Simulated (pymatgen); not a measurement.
# What a change of the lattice constants does to the lines of Na₃ScF₆

Na₃ScF₆ (space group P2₁/c, No. 14), a = 5.602 Å, b = 5.803 Å, c = 9.807 Å and β = 124.1°. Kinematic patterns for Cu Kα₁ radiation (1.5406 Å), computed for this cell and for copies with all axes scaled by +0.5 % and +2.0 %.

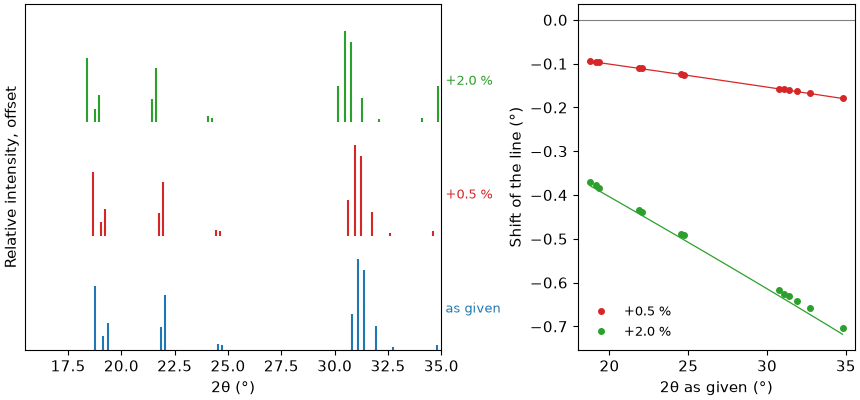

When every axis grows by 2.0 %, (011) at 18.78° moves by −0.37° and (121̄) at 34.79° by −0.70°. Differentiating Bragg's law gives Δ(2θ) = −2 tan θ · Δd/d (the curves on the right), so the same strain shifts lines at high angles most. That's why lattice constants are best taken from them.

What the underlying runs cost (pymatgen, X-ray powder pattern, Na3ScF6): 3 runs, 0.99 to 1 s each, on 1 thread of Intel Xeon 6975P-C (Granite Rapids), shared host.
